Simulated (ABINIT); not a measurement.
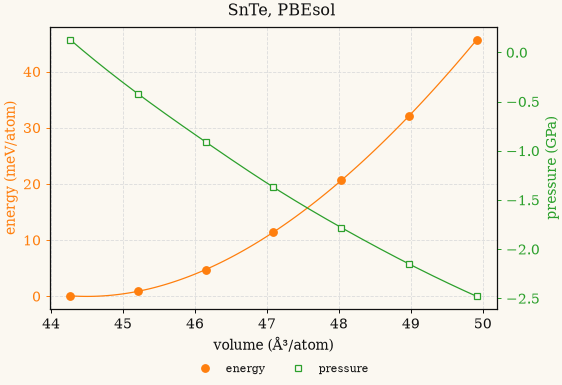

Plotted: energy and pressure against volume for SnTe, space group F-43m (No. 216).

Cell as given: a = 5.107 Å, b = 5.107 Å, c = 5.107 Å, α = 60.00°, β = 60.00°, γ = 60.00°; 2 atoms.

Computed with ABINIT 10.8.3: plane-wave DFT, no spin polarisation; energies at scaled volumes of the given cell, shape and fractions fixed, counted from the fit's minimum, third-order Birch-Murnaghan fit. Level: PBEsol.

- k mesh: 7×7×7
- occupations: Fermi–Dirac
- smearing width: 0.05 eV
- potentials: PseudoDojo NC SR PBEsol v0.4.1 standard
- wave cutoff: 1088 eV

**What equilibrium volume and bulk modulus follow from the curve?**

A third-order Birch–Murnaghan fit gives V0 = 44.50 Å³/atom, B0 = 26.6 GPa and B′ = 3.6.

**What does the pressure do across the range?**

It falls from 0.13 GPa at volume 44.27 Å³/atom to −2.48 GPa at 49.92 Å³/atom, and changes sign near 44.49 Å³/atom.

Caveats: pressures at fixed basis lie under the slope of the energies.

Cost: the PBEsol equation of state behind this (2 atoms in its input) needed 12 min on one thread of Arm Neoverse V2. The command was `abinit run.abi > log 2>&1`. The host was shared with other jobs, which can slow a run.
